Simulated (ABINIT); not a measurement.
# Excitons of In2S3 (R-3c): kernels and approximations, part 2 of 2

Wanted: excitons and ε₂ of In2S3 (R-3c), with cost.

ABINIT 10.8.3; PBEsol and many-body steps on it, plane waves. Known limits of the many-body steps: not at the basis limit; mesh may overstate the screening; no spin-orbit coupling; coarse k mesh; bindings not settled in the k mesh.

So far. Step 5 (Excitons): The lowest state lies at 1.623 eV, 0.045 eV under the direct gap. Step 6 (Triplet (no exchange term)): The lowest triplet lies at 1.588 eV; without spin-orbit coupling triplets are dark, so no spectrum is read.

### 7. Beyond Tamm-Dancoff

Level of this step: Bethe-Salpeter equation on PBEsol with a scissors shift, plane waves, norm-conserving pseudopotentials (ABINIT).

File run.abi:

```
acell 3*1.0 Angstrom
rprim 
  3.280500000020 1.893997558088 5.856666666700
  -3.280500000020 1.893997558088 5.856666666700
  0.000000000000 -3.787995116177 5.856666666700
ntypat 2
znucl 49 16
natom 10
typat 1 1 1 1 2 2 2 2 2 2
xred 
  0.355000000000 0.355000000000 0.355000000000
  0.145000000000 0.145000000000 0.145000000000
  0.645000000000 0.645000000000 0.645000000000
  0.855000000000 0.855000000000 0.855000000000
  0.560000000000 0.940000000000 0.250000000000
  0.250000000000 0.560000000000 0.940000000000
  0.940000000000 0.250000000000 0.560000000000
  0.440000000000 0.060000000000 0.750000000000
  0.750000000000 0.440000000000 0.060000000000
  0.060000000000 0.750000000000 0.440000000000
pp_dirpath "pseudos"
pseudos "In.upf, S.upf"
ecut 33
ngkpt 2 2 2
nshiftk 1
shiftk 0 0 0
kptopt 1
chksymbreak 0
istwfk *1
occopt 1
irdwfk 1
optdriver 99
bs_calctype 1
mbpt_sciss 0.970 eV
bs_loband 47
nband 64
bs_exchange_term 1
bs_coulomb_term 11
bs_coupling 1
bs_algorithm 1
bs_freq_mesh 0 6 0.05 eV
zcut 0.15 eV
ecuteps 4
ecutwfn 16.5
inclvkb 2
irdscr 1
indata_prefix "in"
outdata_prefix "out"
tmpdata_prefix "tmp"
```

Run with:

```sh
OMP_NUM_THREADS=1 mpirun -n 8 abinit run.abi > log
```

Numbers of over 12 decimals in the logs are rounded to 6 here.

The log of the run:

```text
.Version 10.8.3 of ABINIT. v10.8.2 released Aug 2026.

 Symmetries : space group R-3 c (#167); Bravais hR (rhombohedral)
[... echo of the input left out ...]
== DATASET  1 ==================================================================
-   mpi_nproc: 8, omp_nthreads: 1 (-1 if OMP is not activated)

--- !DatasetInfo
iteration_state: {dtset: 1, }
dimensions: {natom: 10, nkpt: 4, mband: 64, nsppol: 1, nspinor: 1, nspden: 1, mpw: 4736, }
cutoff_energies: {ecut:  16.5, pawecutdg:  -1.0, }
electrons: {nelect:   1.20000000E+02, charge:   0.00000000E+00, occopt:   1.00000000E+00, tsmear:   1.00000000E-02, }

 Exciton: Calculation of dielectric properties by solving the Bethe-Salpeter equation
 in frequency domain and reciprocal space on a transitions basis set.
 Based on a program developed by L. Reining, V. Olevano, F. Sottile,
 S. Albrecht, and G. Onida. Incorporated in ABINIT by M. Giantomassi.

.Using double precision arithmetic ; gwpc =  8

[... cell and pseudopotentials left out ...]
--------------------------------------------------------------------------------

 ==== K-mesh for the wavefunctions ====
 Number of points in the irreducible wedge :     4
[... list of points left out ...]
 Together with 12 symmetry operations and time-reversal symmetry
 yields     8 points in the full Brillouin Zone.

 ==== Q-mesh for the screening function ====
 Number of points in the irreducible wedge :     4
[... list of points left out ...]
 Together with 12 symmetry operations and time-reversal symmetry
 yields     8 points in the full Brillouin Zone.

 vcoul_init : cutoff-mode = AUXILIARY_FUNCTION
 q-points for optical limit:   1
     1)      0.000010    0.000020    0.000030
 setmesh: FFT mesh size selected  =    36x   36x   36
          total number of points  =        46656

[...]
q = (  1.626000  0.000000  0.000000) [r.l.u.]
 q = (  0.000000  1.626000  0.000000) [r.l.u.]
 q = (  0.000000  0.000000  1.626000) [r.l.u.]
 q = (  0.986641 -0.986641  0.000000) [r.l.u.]
 q = (  0.569637  0.569637 -1.139275) [r.l.u.]
 q = (  1.761447  1.761447  1.761447) [r.l.u.]
 Number of electrons calculated from density =  119.5868; Expected =  120.0000
 average of density, n =  0.081164
 r_s =    1.4328
 omega_plasma =   27.4814 [eV]

. Writing resonant excitonic Hamiltonian on file out_BSR; file size=   0.00 [Gb].
. Writing coupling excitonic Hamiltonian on file out_BSC; file size=   0.00 [Gb].
. Direct diagonalization of the full excitonic Hamiltonian, Matrix size= 896
. Using LAPACK sequential version to solve FHv = ev with H positive definite.
 First excitonic eigenvalue:    1.62 [eV].
 Last  excitonic eigenvalue:   10.25 [eV].

 GW  direct gap       1.67  0.00 [eV]
 EXC direct gap       1.62  0.00 [eV]
 EXC binding energy   0.04  0.00 [eV]

 Excitonic eigenvalues up to the GW energy gap [eV]
449 (  1.62  0.00)
450 (  1.62  0.00)

 Macroscopic dielectric function:
 omega [eV] <KS_RPA_nlf>  <GW_RPA_nlf>  <BSE>
   0.0000  33.4758   0.0000  17.6928   0.0000  18.0536   0.0000
   0.0500  33.5721   0.6913  17.7030   0.0632  18.0647   0.0689
   0.1000  33.8643   1.4170  17.7338   0.1270  18.0982   0.1385
[...]
0.4000  40.6890   9.8647  18.3792   0.5593  18.8026   0.6133
   0.4500  42.8164  13.2730  18.5732   0.6473  19.0150   0.7110

 Writing KS-RPA macroscopic dielectric function without local fields to file: out_RPA_NLF_MDF
 Writing GW-RPA macroscopic dielectric function without local fields to file: out_GW_NLF_MDF
 Writing EXC Macroscopic dielectric function to file: out_EXC_MDF

== END DATASET(S) ==============================================================
================================================================================

 -outvars: echo values of variables after computation  --------
           etotal      0.0000000000E+00
            nband          64
             nkpt           4
          spgroup         167
 [... the other variables as echoed above ...]

 Calculation completed.
```

Numbers from this step:

```
direct gap of the transition levels              : 1.668 eV
transitions in the window                        : 448
lowest state                                     : 1.62 eV
binding of the lowest state below the direct gap : 0.04765 eV
Coulomb term of one mesh cell                    : 0.08204 eV
```

The binding is 0.58 times the screened Coulomb term of one mesh cell (0.08 eV), so it is not shown settled.

The lowest state lies at 1.620 eV, 0.048 eV under the direct gap.

The ε₂ has structure finer than the step of the table below, so its rows give means over 0.5 eV, whole bins alone (the curve runs from 0 to 5.95 eV). Peaks (eV: height): BSE 1.70: 63.8, 2.50: 18.6, 4.35: 16.2; no electron-hole interaction 1.70: 62.8, 2.55: 17.4, 4.40: 15.4; Kohn-Sham, no shift 0.75: 63.1, 1.60: 17.0, 3.45: 15.4.

Mean over the three Cartesian directions of q; broadening 0.15 eV; transition window only. Limits: finite bands, cutoff and mesh; no spin-orbit coupling; coarse k mesh; exciton not shown settled in the k mesh. Table of ε₂ by photon energy; means over each step:

| photon energy (eV) | BSE | no electron-hole interaction | Kohn-Sham, no shift |
| --- | --- | --- | --- |
| 0.5 | 0.928 | 0.840 | 25.9 |
| 1.0 | 3.82 | 3.28 | 27.8 |
| 1.5 | 35.2 | 30.2 | 11.9 |
| 2.0 | 20.8 | 25.0 | 3.93 |
| 2.5 | 12.6 | 12.1 | 3.34 |
| 3.0 | 3.48 | 3.79 | 7.38 |
| 3.5 | 3.76 | 3.53 | 13.4 |
| 4.0 | 9.76 | 7.96 | 10.6 |
| 4.5 | 13.3 | 13.5 | 5.85 |
| 5.0 | 7.95 | 10.4 | 4.04 |
| 5.5 | 3.84 | 5.54 | 4.71 |

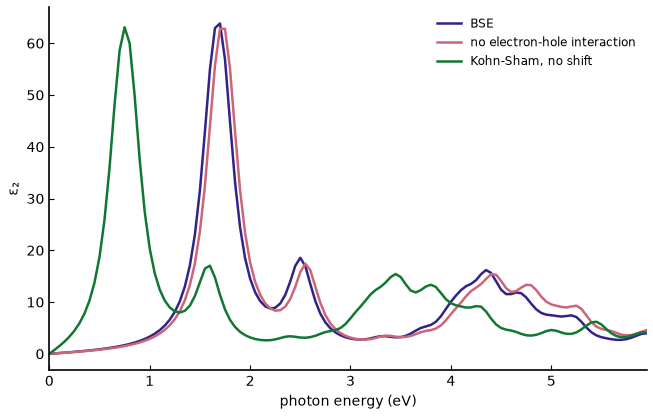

ε₂ against photon energy.

### 8. Model screening

Edit run.abi of step 7 so:

```diff
@@ -34,9 +34,9 @@
 mbpt_sciss 0.970 eV
-bs_loband 47
-nband 64
+bs_loband 44
+nband 68
 bs_exchange_term 1
-bs_coulomb_term 11
-bs_coupling 1
-bs_algorithm 1
-bs_freq_mesh 0 6 0.05 eV
+bs_coulomb_term 21
+bs_coupling 0
+bs_algorithm 2
+bs_freq_mesh 0 8 0.05 eV
 zcut 0.15 eV
@@ -45,3 +45,6 @@
 inclvkb 2
-irdscr 1
+mdf_epsinf 41.39
+irdden 1
+bs_haydock_niter 300
+bs_haydock_tol -0.02 0
 indata_prefix "in"
```

The log of the run:

```text
.Version 10.8.3 of ABINIT. v10.8.2 released Aug 2026.

 Symmetries : space group R-3 c (#167); Bravais hR (rhombohedral)
[... echo of the input left out ...]
== DATASET  1 ==================================================================
-   mpi_nproc: 8, omp_nthreads: 1 (-1 if OMP is not activated)

--- !DatasetInfo
iteration_state: {dtset: 1, }
dimensions: {natom: 10, nkpt: 4, mband: 68, nsppol: 1, nspinor: 1, nspden: 1, mpw: 4736, }
cutoff_energies: {ecut:  16.5, pawecutdg:  -1.0, }
[...]
0.0500  35.1613   0.6920  19.0672   0.0636  19.6171   0.0697
   0.1000  35.4538   1.4184  19.0981   0.1278  19.6510   0.1400
[...]
0.4000  42.2856   9.8704  19.7479   0.5629  20.3631   0.6197
   0.4500  44.4150  13.2795  19.9432   0.6513  20.5777   0.7182

== END DATASET(S) ==============================================================
================================================================================

 -outvars: echo values of variables after computation  --------
           etotal      0.0000000000E+00
            nband          68
             nkpt           4
          spgroup         167
 [... the other variables as echoed above ...]

 Calculation completed.
```

This step gave:

| Property | Result |
| --- | --- |
| direct gap of the transition levels | 1.668 eV |
| transitions in the window | 1088 |
| Coulomb term of one mesh cell | 0.08204 eV |

### 9. The runs together

| run | mesh | transitions | broadening (eV) | direct gap (eV) | lowest state (eV) | binding (eV) | mesh cell's term (eV) | tallest peak (eV) | height |
| --- | --- | --- | --- | --- | --- | --- | --- | --- | --- |
| excitons | 2×2×2 | 1088 | 0.15 | 1.668 | 1.623 | 0.045 | 0.082 | 1.70 | 65.9 |
| triplet (no exchange term) | 2×2×2 | 448 | 0.15 | 1.668 | 1.588 | 0.080 | 0.082 | - | - |
| beyond Tamm-Dancoff | 2×2×2 | 448 | 0.15 | 1.668 | 1.620 | 0.048 | 0.082 | 1.70 | 63.8 |
| model screening | 2×2×2 | 1088 | 0.15 | 1.668 | - | - | 0.082 | 1.70 | 64.3 |

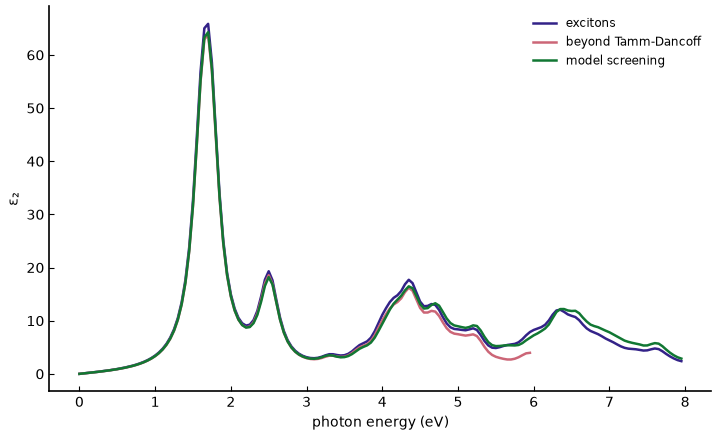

The spectra of the runs.

### 10. What came out

| Item | Value |
| --- | --- |
| excitons | lowest state 1.623 eV (not settled in the k mesh) |
| triplet (no exchange term) | lowest state 1.588 eV (not settled in the k mesh) |
| beyond Tamm-Dancoff | lowest state 1.620 eV (not settled in the k mesh) |
| model screening | tallest peak 1.7 eV |

In words: On the 2×2×2 mesh the lowest exciton lies at 1.623 eV, 0.045 eV below the direct gap; one cell of the mesh carries a screened Coulomb term of 0.08 eV by a cubic estimate, rough for this lattice, so this binding is not shown settled. Triplet (no exchange term), against «excitons (2×2×2)»: the lowest state moves by −0.035 eV (keys changed: bs_loband, nband, bs_exchange_term and bs_freq_mesh). Triplets are dark. Beyond Tamm-Dancoff, against «excitons (2×2×2)»: the lowest state stays within 0.01 eV (keys changed: bs_loband, nband, bs_coupling and bs_freq_mesh). Model screening, against «excitons (2×2×2)»: the tallest peak stays (keys changed: bs_coulomb_term, bs_algorithm, irdscr, mdf_epsinf, irdden, bs_haydock_niter and bs_haydock_tol). For «beyond Tamm-Dancoff» the program prints the energy to 0.01 eV alone, so further digits and smaller shifts mean nothing. A rigid shift treats all transitions alike. In the G0W0 table the openings from the upper filled bands to the empty bands at the same k run from +0.76 to +0.98 eV (median +0.79), where the shift is +0.97 eV, so peaks stand off by such differences. Lines within a few meV of each other can be one level split by numerical noise, or distinct levels. Screening is static and electronic alone, and only transitions inside the band window count. The 2×2×2 mesh is coarse for this cell, which bears on the long-range parts of exchange and screening. The many-body steps are scalar-relativistic: spin-orbit coupling is not in them.

[Paths, hosts, dates, memory and timing lines, banners, echoed tables and standing remarks are left out of the program output.]

[Logs are printed without paths, hosts, clocks, repeated set-up lines and the standing remarks that a program may print on its own settings, such as how far it seeks lower states.]

[Runs of the session that timed out or met a known fault of the program may be left out.]

[Hosts, paths, dates, database ids (printed as entryN), source tags and the programs' standing remarks are cut or masked in the printed files.]

[G0W0 gaps are taken among the corrected bands and points alone; a level outside them can change the order at an edge.]

[Where the unnamed code stands beside ABINIT at settings called matched, ABINIT's density can come from a denser mesh and the files from another edition; pairs whose starting gaps differed by over 0.03 eV were left out, so agreement reads better than it is.]
